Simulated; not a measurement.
# Cu, Cu31 defect cell: relaxing cell and atoms, single point and relaxing the atoms

Aim: for Cu, Cu31 defect cell, 3 runs in a chain (relaxing cell and atoms, single point and relaxing the atoms).

Computed with an electronic-structure code (DFT PBEsol, scalar-relativistic, plane waves, PAW, unless a step's input says otherwise).

**What was measured.**

From “Multiple origins of extra electron diffractions in fcc metals”, 2023, arxiv:2311.10326, for a bulk crystal of Cu at 300 K: lattice constant a 3.615 Å.

The runs below are set against these values where they give the same quantity.

**1. Starting point**

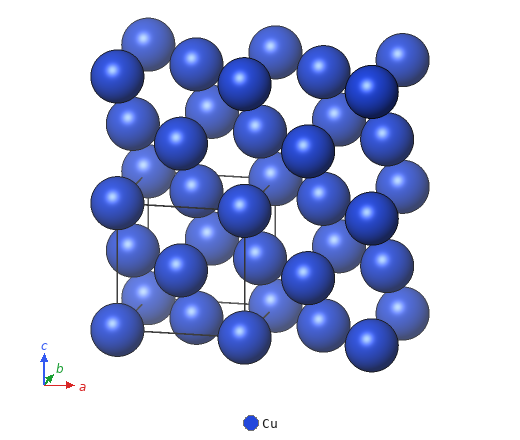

The starting structure, seen slightly off an axis (copper blue). 2×1×2 cells are drawn. Atoms on the faces are drawn again on the opposite ones. The cell drawn here is the conventional one.

Structure file:

```
CELL_PARAMETERS angstrom
0.00000 1.80500 1.80500
1.80500 0.00000 1.80500
1.80500 1.80500 0.00000
ATOMIC_POSITIONS crystal
Cu 0.00000 0.00000 0.00000
```

**2. Relaxing cell and atoms: Cu, no spin**

input.yaml reads:

```yaml
crystal:
  lattice:
    - [0.0, 1.805, 1.805]
    - [1.805, 0.0, 1.805]
    - [1.805, 1.805, 0.0]
  atoms:
    - { symbol: Cu, position: [0.0, 0.0, 0.0] }
scf:
  occupations: { method: gaussian, width: 0.1 }
output:
  forces: true
  stress: true
  eigenvalues: true
  write_density: true
  write_potential: true
  elf: true
  volumetric_format: npy
kpoints:
  mp_grid: { grid: [38, 38, 38] }
hamiltonian:
  xc: pbesol
  pseudopotentials: { kind: paw, paw: { folder: soft_1 } }
relax:
  f_tol: 0.003
  max_steps: 60
  cell: { stress_tol: 0.02 }
```

Launch:

```sh
$ dft run input.yaml --threads 8 --pin off --max-ram 16384MiB --backend cpu --events-out ev --progress --plain --runs-dir out
```

The log of the run:

```text
Warning: <dir> the record states the generating functional pbe (its physics header spells it `PBE`), which answers neither for hamiltonian.xc's functional nor for the pbesol family's — results may be inconsistent (PPs are generated against a specific XC)
Warning: RAYON_NUM_THREADS=8 ignored (pool sized by the plan → 8); use --threads N
Engine: dft, x86_64-unknown-linux-gnu
Pseudopotentials: kind: paw
Pseudopotential: Cu, paw, valence charge 19, recommended cutoff 420 eV (normal), <dir>
Functional definition: PBEsol
  exchange = pbesol_x
  correlation = pbesol_c
Crystal: 1 atoms, lattice volume = 11.761 Å³
Basis set: ecut = 420 eV, 259 PW (Γ), exchange–correlation on 36×36×36 points (8 copies of the dense FFT grid, shifted against one another)
Bands: 14, of which v1, the nominal top of the filled ones, is band 10 counted from 1 (9 counted from 0)
Symmetry: 48 space group operations
Space group: Fm-3m (ITA 225), of the structure as read, at distance tolerance 2.3e-5 Å
k-points: 1440 of 54872
Non-local potential: Cu, projectors of the file, l = 0: 3, l = 1: 2, l = 2: 3, l = 3: 1
PAW form: soft (Blöchl's): semilocal exchange-correlation on the pseudo side does not see the compensation charge
PAW frozen core: Cu, regenerated for the run's functional, and the local potential with it (the file was generated under x = pbe(κ = 0.804, μ = 0.2195149727645171), c = pbe(β = 0.06672455060314922))
PAW one-centre angular grid: Cu, 590 points (default); XC on 64 Gauss nodes
Initial density: superposition of atomic densities (chi_scale 0.1, normalization cell)
Initial wavefunctions: pseudopotential atomic-orbital guess
Functional: x = pbesol(κ = 0.804, μ = 0.12345679012345678), c = pbesol(β = 0.046)
SCF iter   1: F=—  HF=-6589.859735 eV  |F-HF|=—  |Δ(HF+E_count)|=         —  Δρ=2.94e-1  dr2=6.01e0  ethr=3.10e-3  ⟨swp⟩=4.9  Hψ=96663  notcnv=0
preconditioner: auto → none  [metal: Δε(μ)=0.007 eV  Ē_g=15.786 eV  σ=0.100 eV  W_gap=0.04  n_scr=0 (ndim 8)  ℏωp=35.9 eV  f_vac=0.000  D(μ)=0.47/eV (n_scr^D=0)]
SCF iter   2: F=—  HF=-6588.789974 eV  |F-HF|=—  |Δ(HF+E_count)|=    1.07e0  Δρ=3.63e-2  dr2=1.15e-1  ethr=3.10e-3  ⟨swp⟩=2.6  Hψ=48691  notcnv=0  defer=528
SCF iter   3: F=—  HF=-6588.774769 eV  |F-HF|=—  |Δ(HF+E_count)|=   1.52e-2  Δρ=1.88e-2  dr2=2.81e-2  ethr=6.07e-4  ⟨swp⟩=1.0  Hψ=28151  notcnv=0  defer=528
SCF iter   4: F=—  HF=-6588.772018 eV  |F-HF|=—  |Δ(HF+E_count)|=   2.75e-3  Δρ=9.08e-4  dr2=3.48e-5  ethr=1.48e-4  ⟨swp⟩=1.0  Hψ=19584  notcnv=0  defer=528
SCF iter   5: F=—  HF=-6588.772071 eV  |F-HF|=—  |Δ(HF+E_count)|=   5.31e-5  Δρ=1.13e-4  dr2=8.15e-7  ethr=1.83e-7  ⟨swp⟩=2.0  Hψ=28381  notcnv=0  defer=528
SCF iter   6: F=—  HF=-6588.772070 eV  |F-HF|=—  |Δ(HF+E_count)|=   8.55e-7  Δρ=3.54e-5  dr2=8.64e-8  ethr=5.26e-10  ⟨swp⟩=9.8  Hψ=150093  notcnv=0
SCF iter   7: F=-6588.772070 eV  HF=-6588.772070 eV  |F-HF|=1.02e-10  |Δ(HF+E_count)|=   3.00e-9  Δρ=2.58e-6  dr2=4.60e-10  ethr=4.55e-10  ⟨swp⟩=5.7  Hψ=83243  notcnv=0
SCF 1 converged in 7 iterations: F = -6588.772070 eV  dr2 = 4.60e-10
relax step   1: F+E_penalty+E_count = -6588.77207033 eV  Δ(F+E_penalty+E_count) = +0.000e0 eV  max|allowed force component| = 0.000e0 eV/Å  Δτ_max = 0.0000 Å  P = -6.008 GPa  Ω = 11.761 Å³  (7 SCF iters, dr2 threshold 1.00e-7 eV, accepted)
Crystal: 1 atoms, lattice volume = 11.525 Å³
Basis set: ecut = 420 eV, 229 PW (Γ), exchange–correlation on 36×36×36 points (8 copies of the dense FFT grid, shifted against one another)
Initial density: handed on by an earlier stage of this run
Initial wavefunctions: those handed on with the density
iter 1 solved again at ethr=2.51e-5 eV; its pass at ethr=3.10e-3 eV (dr2=4.77e-3 eV) is discarded
SCF iter   1: F=—  HF=-6588.779944 eV  |F-HF|=—  |Δ(HF+E_count)|=         —  Δρ=8.03e-3  dr2=4.64e-3  ethr=2.51e-5  ⟨swp⟩=1.0  Hψ=113851  notcnv=0
preconditioner: auto → none  [metal: Δε(μ)=0.012 eV  Ē_g=17.271 eV  σ=0.100 eV  W_gap=0.07  n_scr=0 (ndim 8)  ℏωp=36.3 eV  f_vac=0.000  D(μ)=0.28/eV (n_scr^D=0)]
SCF iter   2: F=—  HF=-6588.779018 eV  |F-HF|=—  |Δ(HF+E_count)|=   9.26e-4  Δρ=7.98e-4  dr2=1.96e-5  ethr=2.44e-5  ⟨swp⟩=2.3  Hψ=27832  notcnv=0
SCF iter   3: F=—  HF=-6588.778984 eV  |F-HF|=—  |Δ(HF+E_count)|=   3.38e-5  Δρ=3.81e-4  dr2=1.36e-5  ethr=1.03e-7  ⟨swp⟩=2.0  Hψ=33900  notcnv=0
SCF iter   4: F=—  HF=-6588.778983 eV  |F-HF|=—  |Δ(HF+E_count)|=   1.41e-6  Δρ=1.73e-4  dr2=2.82e-6  ethr=7.18e-8  ⟨swp⟩=2.0  Hψ=28113  notcnv=0
SCF iter   5: F=—  HF=-6588.778983 eV  |F-HF|=—  |Δ(HF+E_count)|=   4.51e-7  Δρ=4.38e-5  dr2=1.79e-7  ethr=1.48e-8  ⟨swp⟩=2.5  Hψ=27309  notcnv=0
SCF iter   6: F=-6588.778983 eV  HF=-6588.778983 eV  |F-HF|=2.04e-9  |Δ(HF+E_count)|=   2.74e-8  Δρ=5.58e-6  dr2=2.91e-9  ethr=5.26e-10  ⟨swp⟩=7.4  Hψ=95292  notcnv=0
SCF 2 converged in 6 iterations: F = -6588.778983 eV  dr2 = 2.91e-9
relax step   2: F+E_penalty+E_count = -6588.77898340 eV  Δ(F+E_penalty+E_count) = -6.913e-3 eV  max|allowed force component| = 0.000e0 eV/Å  Δτ_max = 0.0000 Å  P = -3.066 GPa  Ω = 11.525 Å³  energy of the carried Pulay correction = +1.587e-4 eV  (6 SCF iters, dr2 threshold 1.00e-7 eV, accepted)
Crystal: 1 atoms, lattice volume = 11.288 Å³
iter 1 solved again at ethr=2.51e-5 eV; its pass at ethr=3.10e-3 eV (dr2=4.78e-3 eV) is discarded
SCF iter   1: F=—  HF=-6588.782232 eV  |F-HF|=—  |Δ(HF+E_count)|=         —  Δρ=8.14e-3  dr2=4.67e-3  ethr=2.51e-5  ⟨swp⟩=1.0  Hψ=114557  notcnv=0
preconditioner: auto → none  [metal: Δε(μ)=0.019 eV  Ē_g=17.526 eV  σ=0.100 eV  W_gap=0.10  n_scr=0 (ndim 8)  ℏωp=36.7 eV  f_vac=0.000  D(μ)=0.27/eV (n_scr^D=0)]
SCF iter   2: F=—  HF=-6588.781294 eV  |F-HF|=—  |Δ(HF+E_count)|=   9.38e-4  Δρ=8.45e-4  dr2=2.07e-5  ethr=2.46e-5  ⟨swp⟩=2.3  Hψ=27979  notcnv=0
SCF iter   3: F=—  HF=-6588.781261 eV  |F-HF|=—  |Δ(HF+E_count)|=   3.36e-5  Δρ=3.88e-4  dr2=1.36e-5  ethr=1.09e-7  ⟨swp⟩=2.0  Hψ=33899  notcnv=0
SCF iter   4: F=—  HF=-6588.781260 eV  |F-HF|=—  |Δ(HF+E_count)|=   7.70e-7  Δρ=1.77e-4  dr2=2.82e-6  ethr=7.16e-8  ⟨swp⟩=2.5  Hψ=28859  notcnv=0
SCF iter   5: F=—  HF=-6588.781261 eV  |F-HF|=—  |Δ(HF+E_count)|=   7.05e-7  Δρ=4.50e-5  dr2=1.82e-7  ethr=1.48e-8  ⟨swp⟩=2.1  Hψ=26900  notcnv=0
SCF iter   6: F=-6588.781261 eV  HF=-6588.781261 eV  |F-HF|=1.94e-9  |Δ(HF+E_count)|=   4.53e-8  Δρ=5.76e-6  dr2=2.99e-9  ethr=5.26e-10  ⟨swp⟩=7.4  Hψ=97574  notcnv=0
SCF 3 converged in 6 iterations: F = -6588.781261 eV  dr2 = 2.99e-9
relax step   3: F+E_penalty+E_count = -6588.78126054 eV  Δ(F+E_penalty+E_count) = -2.277e-3 eV  max|allowed force component| = 0.000e0 eV/Å  Δτ_max = 0.0000 Å  P = +0.277 GPa  Ω = 11.288 Å³  energy of the carried Pulay correction = +3.207e-4 eV  (6 SCF iters, dr2 threshold 1.00e-7 eV, accepted)
Crystal: 1 atoms, lattice volume = 11.306 Å³
iter 1 solved again at ethr=1.51e-7 eV; its pass at ethr=3.10e-3 eV (dr2=2.87e-5 eV) is discarded
SCF iter   1: F=—  HF=-6588.781270 eV  |F-HF|=—  |Δ(HF+E_count)|=         —  Δρ=6.29e-4  dr2=2.79e-5  ethr=1.51e-7  ⟨swp⟩=1.0  Hψ=111244  notcnv=0
preconditioner: auto → none  [metal: Δε(μ)=0.012 eV  Ē_g=17.554 eV  σ=0.100 eV  W_gap=0.07  n_scr=0 (ndim 8)  ℏωp=36.6 eV  f_vac=0.000  D(μ)=0.28/eV (n_scr^D=0)]
SCF iter   2: F=—  HF=-6588.781273 eV  |F-HF|=—  |Δ(HF+E_count)|=   2.31e-6  Δρ=7.63e-4  dr2=3.24e-5  ethr=1.47e-7  ⟨swp⟩=2.1  Hψ=28830  notcnv=0
SCF iter   3: F=—  HF=-6588.781264 eV  |F-HF|=—  |Δ(HF+E_count)|=   8.78e-6  Δρ=5.41e-5  dr2=2.78e-7  ethr=1.47e-7  ⟨swp⟩=2.0  Hψ=27210  notcnv=0
SCF iter   4: F=-6588.781264 eV  HF=-6588.781264 eV  |F-HF|=3.39e-8  |Δ(HF+E_count)|=   2.16e-8  Δρ=2.46e-5  dr2=1.50e-8  ethr=5.26e-10  ⟨swp⟩=8.0  Hψ=121082  notcnv=0
SCF 4 converged in 4 iterations: F = -6588.781264 eV  dr2 = 1.50e-8
relax step   4: F+E_penalty+E_count = -6588.78126386 eV  Δ(F+E_penalty+E_count) = -3.320e-6 eV  max|allowed force component| = 0.000e0 eV/Å  Δτ_max = 0.0000 Å  P = +0.003 GPa  Ω = 11.306 Å³  energy of the carried Pulay correction = +3.081e-4 eV  (4 SCF iters, dr2 threshold 1.00e-7 eV, accepted)
Initial wavefunctions: pseudopotential atomic-orbital guess (no wavefunctions were taken with the density)
iter 1 solved again at ethr=1.21e-9 eV; its pass at ethr=3.10e-3 eV (dr2=2.29e-7 eV) is discarded
SCF iter   1: F=—  HF=-6588.780924 eV  |F-HF|=—  |Δ(HF+E_count)|=         —  Δρ=7.15e-5  dr2=1.86e-7  ethr=1.21e-9  ⟨swp⟩=3.2  Hψ=160110  notcnv=0
preconditioner: auto → none  [metal: Δε(μ)=0.011 eV  Ē_g=17.551 eV  σ=0.100 eV  W_gap=0.06  n_scr=0 (ndim 8)  ℏωp=36.6 eV  f_vac=0.000  D(μ)=0.28/eV (n_scr^D=0)]
SCF iter   2: F=—  HF=-6588.780924 eV  |F-HF|=—  |Δ(HF+E_count)|=   5.19e-8  Δρ=2.34e-4  dr2=3.16e-6  ethr=9.80e-10  ⟨swp⟩=2.0  Hψ=33939  notcnv=0
SCF iter   3: F=—  HF=-6588.780925 eV  |F-HF|=—  |Δ(HF+E_count)|=   1.12e-6  Δρ=2.60e-4  dr2=4.07e-6  ethr=9.80e-10  ⟨swp⟩=2.0  Hψ=33940  notcnv=0
SCF iter   4: F=—  HF=-6588.780924 eV  |F-HF|=—  |Δ(HF+E_count)|=   1.26e-6  Δρ=2.31e-6  dr2=2.41e-10  ethr=9.80e-10  ⟨swp⟩=2.0  Hψ=33940  notcnv=0
SCF iter   5: F=—  HF=-6588.780924 eV  |F-HF|=—  |Δ(HF+E_count)|=  5.82e-11  Δρ=6.62e-7  dr2=1.56e-11  ethr=1.27e-12  ⟨swp⟩=2.1  Hψ=28017  notcnv=0
SCF iter   6: F=-6588.780924 eV  HF=-6588.780924 eV  |F-HF|=9.09e-13  |Δ(HF+E_count)|=  2.73e-12  Δρ=4.55e-8  dr2=1.34e-13  ethr=1.00e-12  ⟨swp⟩=4.0  Hψ=66974  notcnv=0
SCF 5 converged in 6 iterations: F = -6588.780924 eV  dr2 = 1.34e-13
relax step   5: F+E_penalty+E_count = -6588.78092402 eV  Δ(F+E_penalty+E_count) = +3.398e-4 eV  max|allowed force component| = 0.000e0 eV/Å  Δτ_max = 0.0000 Å  P = +0.021 GPa  Ω = 11.306 Å³  stress off target by 2.08e-2 GPa  SCF on the basis re-selected at this cell (its energy is not comparable with the rows above)  (6 SCF iters)
basis re-selected at this cell: Δ(F+E_penalty+E_count) = +3.398e-4 eV, ΔP = +0.018 GPa vs the last step (what re-selecting the basis moved, of the pressure what is left beyond the Pulay correction that the steps carried, after the strain that the cell walked since its last selection, with what the two solves' SCF thresholds leave and, on support functions, any second-order correction that the steps lacked; it is no measure of the basis error at this ecutwfc). This SCF's stress stands 2.08e-2 GPa from its target on what of the cell is left free (relax.cell.stress_tol is 2.00e-2 GPa) and its largest allowed force component is 0.00e0 eV/Å (relax.f_tol is 3.00e-3 eV/Å): not within both, so this SCF does not close the relaxation
Crystal: 1 atoms, lattice volume = 11.307 Å³
iter 1 solved again at ethr=9.01e-10 eV; its pass at ethr=3.10e-3 eV (dr2=1.71e-7 eV) is discarded
SCF iter   1: F=—  HF=-6588.780924 eV  |F-HF|=—  |Δ(HF+E_count)|=         —  Δρ=4.85e-5  dr2=1.66e-7  ethr=9.01e-10  ⟨swp⟩=1.0  Hψ=110828  notcnv=0
preconditioner: auto → none  [metal: Δε(μ)=0.011 eV  Ē_g=17.549 eV  σ=0.100 eV  W_gap=0.06  n_scr=0 (ndim 8)  ℏωp=36.6 eV  f_vac=0.000  D(μ)=0.28/eV (n_scr^D=0)]
SCF iter   2: F=—  HF=-6588.780923 eV  |F-HF|=—  |Δ(HF+E_count)|=   6.07e-7  Δρ=5.92e-5  dr2=1.94e-7  ethr=8.75e-10  ⟨swp⟩=2.1  Hψ=28789  notcnv=0
SCF iter   3: F=—  HF=-6588.780923 eV  |F-HF|=—  |Δ(HF+E_count)|=   5.23e-8  Δρ=4.06e-6  dr2=1.57e-9  ethr=8.75e-10  ⟨swp⟩=2.0  Hψ=27189  notcnv=0
SCF iter   4: F=-6588.780923 eV  HF=-6588.780923 eV  |F-HF|=2.05e-10  |Δ(HF+E_count)|=  9.09e-11  Δρ=1.98e-6  dr2=9.78e-11  ethr=5.71e-12  ⟨swp⟩=5.0  Hψ=76218  notcnv=0
SCF 6 converged in 4 iterations: F = -6588.780923 eV  dr2 = 9.78e-11
relax step   6: F+E_penalty+E_count = -6588.78092312 eV  Δ(F+E_penalty+E_count) = +8.962e-7 eV  max|allowed force component| = 0.000e0 eV/Å  Δτ_max = 0.0000 Å  P = +0.000 GPa  Ω = 11.307 Å³  energy of the carried Pulay correction = -9.879e-7 eV  (4 SCF iters, dr2 threshold 1.08e-9 eV, accepted)
iter 1 solved again at ethr=4.50e-11 eV; its pass at ethr=3.10e-3 eV (dr2=8.56e-9 eV) is discarded
SCF iter   1: F=—  HF=-6588.780924 eV  |F-HF|=—  |Δ(HF+E_count)|=         —  Δρ=1.87e-6  dr2=8.49e-11  ethr=4.50e-11  ⟨swp⟩=3.9  Hψ=170803  notcnv=0
SCF iter   2: F=—  HF=-6588.780923 eV  |F-HF|=—  |Δ(HF+E_count)|=   6.24e-7  Δρ=1.10e-6  dr2=3.12e-11  ethr=1.00e-12  ⟨swp⟩=2.0  Hψ=28097  notcnv=0
SCF iter   3: F=—  HF=-6588.780923 eV  |F-HF|=—  |Δ(HF+E_count)|=  1.19e-10  Δρ=1.23e-6  dr2=1.10e-10  ethr=1.00e-12  ⟨swp⟩=2.0  Hψ=28081  notcnv=0
SCF iter   4: F=—  HF=-6588.780923 eV  |F-HF|=—  |Δ(HF+E_count)|=  2.55e-11  Δρ=1.16e-6  dr2=6.31e-11  ethr=1.00e-12  ⟨swp⟩=2.2  Hψ=29027  notcnv=0
SCF iter   5: F=-6588.780923 eV  HF=-6588.780923 eV  |F-HF|=9.09e-13  |Δ(HF+E_count)|=  1.82e-12  Δρ=1.08e-7  dr2=5.47e-13  ethr=1.00e-12  ⟨swp⟩=3.5  Hψ=74955  notcnv=0
SCF 7 converged in 5 iterations: F = -6588.780923 eV  dr2 = 5.47e-13
relax step   7: F+E_penalty+E_count = -6588.78092312 eV  Δ(F+E_penalty+E_count) = -5.457e-11 eV  max|allowed force component| = 0.000e0 eV/Å  Δτ_max = 0.0000 Å  P = +0.000 GPa  Ω = 11.307 Å³  stress off target by 2.51e-4 GPa  SCF on the basis re-selected at this cell (its energy is not comparable with the rows above)  (5 SCF iters)
basis re-selected at this cell: Δ(F+E_penalty+E_count) = -5.457e-11 eV, ΔP = +0.000 GPa vs the last step (what re-selecting the basis moved, of the pressure what is left beyond the Pulay correction that the steps carried, after the strain that the cell walked since its last selection, with what the two solves' SCF thresholds leave and, on support functions, any second-order correction that the steps lacked; it is no measure of the basis error at this ecutwfc). This SCF's stress stands 2.51e-4 GPa from its target on what of the cell is left free (relax.cell.stress_tol is 2.00e-2 GPa) and its largest allowed force component is 0.00e0 eV/Å (relax.f_tol is 3.00e-3 eV/Å): within both
SCF converged after 5 iterations
Free energy (F): -6588.780923 eV
Harris-Foulkes:  -6588.780923 eV  (|F-HF|=9.09e-13)
Internal energy: -6588.779540 eV  (E = F + TS)
E sigma→0 (E₀):  -6588.780232 eV
Entropy (-TS):   -0.001383 eV (-1.383 meV/atom)
Fermi energy:    17.126750 eV
--- Per-component energies (eV) ---
  E_band       = -353.708653
  E_kinetic    = 262.895003
  E_local      = -4422.049298  (includes V_loc(G=0)·N_el)
  E_nonlocal   = 890.248099
  E_hartree    = 1871.483602
  E_xc         = -69.121629
  E_vxc        = -89.602419  (∫ρ·V_xc dr)
  E_paw        = -1777.805868  (= ΣΔE_a)
  E_vpaw       = -738.167979  (= ΣTr[D̂ρ^β])
  E_aug_tail   = 0.000801  (compensation charges beyond the density's cutoff)
  E_ewald      = -3344.636453
  E_core_change = 0.206203  (= ΣΔE_core)
  E_smearing   = -0.001383  (= −TS)
  E_closure    = 0.000000  (closes the sum)
  Σ components = -6588.780923   (vs F -6588.780923, Δ=0.00e0)
--- Forces (eV/Å), atoms counted from 1 ---
  atom   1  Cu    -0.00000000     0.00000000    -0.00000000
  max |Σ_I F_I| component: 3.37e-31 eV/Å
--- Stress (GPa, compression-positive) ---
        0.000251      -0.000000       0.000000
        0.000000       0.000251      -0.000000
        0.000000      -0.000000       0.000251
  P = ⅓ Tr σ = 0.0003 GPa (0.003 kbar)
--- Band table (eV; the first three rows and the last of 1440) ---
  k-point 0: bands = ["-95.2620", "-52.7130", "-52.7130", "-52.7130", "7.3272", "13.9587", "13.9587", "13.9587", "14.8609", "14.8609", "40.0495", "42.9125", "42.9125", "42.9125"]
  k-point 1: bands = ["-95.2618", "-52.7139", "-52.7131", "-52.7131", "7.3532", "13.9527", "13.9641", "13.9641", "14.8587", "14.8587", "39.9459", "42.3791", "42.8149", "42.8149"]
  k-point 2: bands = ["-95.2615", "-52.7165", "-52.7135", "-52.7135", "7.4311", "13.9350", "13.9797", "13.9797", "14.8525", "14.8525", "39.5167", "41.5505", "42.5687", "42.5687"]
  k-point 1439: bands = ["-95.2385", "-52.8018", "-52.7957", "-52.7628", "12.7301", "13.2942", "13.4996", "14.8174", "15.6289", "23.0414", "23.8043", "25.5614", "26.2789", "45.1212"]
--- Relaxed structure (5 steps of the walk, 5 accepted, 2 SCFs on fresh bases) ---
  F+E_penalty+E_count = -6588.78092312 eV   max|allowed force component| = 0.000e0 eV/Å   (the final SCF, on the basis selected at the relaxed cell)
  cell:  # Å, volume = 11.3073 Å³
    - [2.394426768187832e-34, 1.7814611960359035, 1.7814611960359035]
    - [1.7814611960359035, 8.479017636820576e-35, 1.7814611960359035]
    - [1.7814611960359035, 1.7814611960359035, 1.5345827489697264e-34]
  atoms:
    - { symbol: Cu, position: [0.0, 0.0, 0.0] }
```

Run time: 11 s. Hardware: 8 threads of Intel Xeon Platinum 8488C (Sapphire Rapids), shared host; peak memory 0.64 GiB.

The steps of the relaxation:

| step | energy from step 1 (eV/cell) | largest force component (eV/Å) | pressure (GPa) | volume (Å³) |
| --- | --- | --- | --- | --- |
| 1 | 0.0000 | 0.0000 | -6.01 | 11.76 |
| 2 | -0.0069 | 0.0000 | -3.07 | 11.52 |
| 3 | -0.0092 | 0.0000 | 0.28 | 11.29 |
| 4 | -0.0092 | 0.0000 | 0.00 | 11.31 |
| 5 | -0.0089 | 0.0000 | 0.02 | 11.31 |
| 6 | -0.0089 | 0.0000 | 0.00 | 11.31 |
| 7 | -0.0089 | 0.0000 | 0.00 | 11.31 |

Step 1 is the start. Steps 5, 7 each repeat the geometry before them on a plane-wave basis chosen anew, so the energy can jump there without any move.

Lengths and angles in the start's conventional setting:

|  | before | after | change |
| --- | --- | --- | --- |
| a (Å) | 3.610 | 3.563 | -1.3 % |
| b (Å) | 3.610 | 3.563 | -1.3 % |
| c (Å) | 3.610 | 3.563 | -1.3 % |
| volume (Å³/atom) | 11.76 | 11.31 | -3.9 % |
| shortest distance (Å) | 2.553 | 2.519 | -1.3 % |
| space group (0.01 Å) | Fm-3m | Fm-3m | same |

The run keeps the 48 symmetry operations of the start, so it could not have lowered the symmetry.

Axes a, b and c in the maps are those of this run's conventional cell (a, b, c = 3.563, 3.563, 3.563 Å).

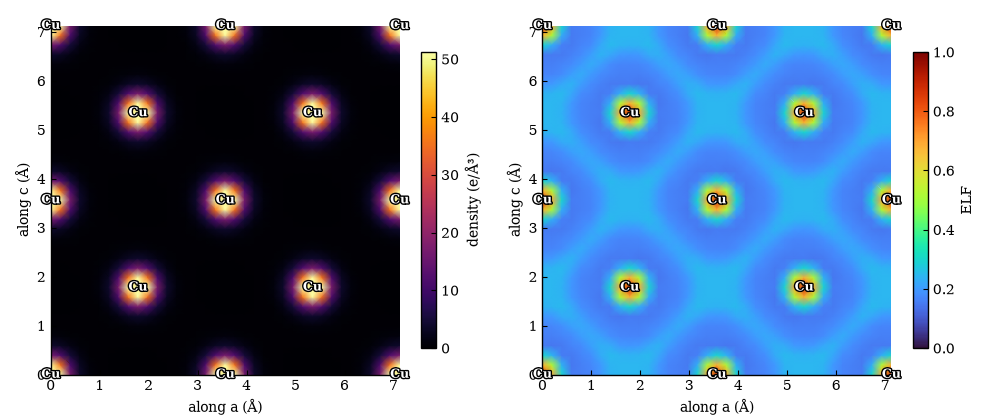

Density (left) and ELF (right) in a lattice plane of the grid's cell (edges 3.56 and 3.56 Å, at 0.000 of the third edge), which holds Cu. Only atoms in the plane are labelled; the density scale stops at 51.24 e/Å³. Both are smooth fields of the valence electrons: close to the nuclei they are not physical.

(Part 1 of 2 ends here.)
